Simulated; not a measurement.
# Formation energy of Ta_Zr in ZrO₂

Ta on a Zr site (Ta_Zr) in ZrO₂ (P2₁/c), in a supercell of 96 atoms, by r²SCAN. Formation energies are given with chemical potentials of the pure elements. For Zr that is the Zr-rich limit. Other conditions shift all charge states alike, by an amount that depends on the compounds of Ta too. The solid line is the lowest formation energy, dotted lines continue each charge state, and the slope is the charge.

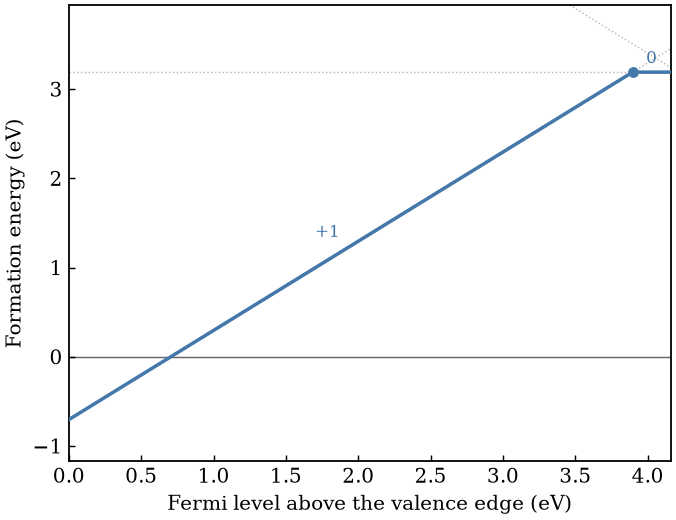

As the Fermi level rises through the gap, the lowest state goes +1 → 0. The transition level is ε(+1/0) = 3.90 eV, counted from the valence edge. ε(0/−1) lies less than 0.2 eV outside the gap, too little to rule it out inside. The formation energy is negative below about 0.7 eV; the crystal would take up the defect until the Fermi level leaves that range.

Charge states from +1 to −1 were run. Charged states carry corrections for the periodic images and the potential's zero, of up to 0.08 eV. The gap is 4.16 eV in r²SCAN, as a rule still less than the measured one. Ta is taken from the pure element. If one of its compounds is more stable under these conditions, the defect costs more, by the same amount in every charge state.

Unless a measurement is named, the values are calculated.

Measured cost of this study's runs, whether or not they are used above, all on 4 threads of Arm Neoverse V2, shared host:

| run | level | formula | atoms | charge | k-mesh | cutoff | runs | wall time |
| --- | --- | --- | --- | --- | --- | --- | --- | --- |
| relaxation of atoms | r2SCAN | Zr31TaO64 | 96 | -1 | 1×1×1 | 500 eV | 1 | 5.7 min |
| relaxation of atoms | r2SCAN, spin-polarised | Zr31TaO64 | 96 | 0 | 1×1×1 | 500 eV | 1 | 16 min |
| relaxation of atoms | r2SCAN | Zr31TaO64 | 96 | +1 | 1×1×1 | 500 eV | 1 | 5.3 min |
| relaxation of atoms | r2SCAN, spin-polarised | Zr31TaO64 | 96 | -1 | 1×1×1 | 500 eV | 1 | 16 min |
| relaxation of atoms and bands | r2SCAN | ZrO2 | 12 | 0 | 2×2×2 | 500 eV | 1 | 54 s |
| SCF, from a saved state | r2SCAN | Zr31TaO64 | 96 | -1 | 2×2×2 | 500 eV | 1 | 4.7 min |
| SCF, from a saved state | r2SCAN, spin-polarised | Zr31TaO64 | 96 | 0 | 2×2×2 | 500 eV | 3 | 14 to 15 min each |
| SCF and fields at the nuclei, from a saved state | r2SCAN, spin-polarised | Zr31TaO64 | 96 | 0 | 2×2×2 | 500 eV | 1 | 12 min |
| SCF, from a saved state | r2SCAN | Zr31TaO64 | 96 | +1 | 2×2×2 | 500 eV | 1 | 4.2 min |
| SCF and fields at the nuclei, from a saved state | r2SCAN, spin-polarised | Zr31TaO64 | 96 | -1 | 2×2×2 | 500 eV | 1 | 11 min |
| SCF and bands | r2SCAN | ZrO2 | 12 | 0 | 4×4×4 | 500 eV | 1 | 34 s |
| place-levels (post-processing) | r2SCAN | Zr31TaO64 | 96 | 0 | – | – | 1 | 0.44 s |

Each time is that of one step. Some steps read the files of earlier runs, which need not all be listed here.
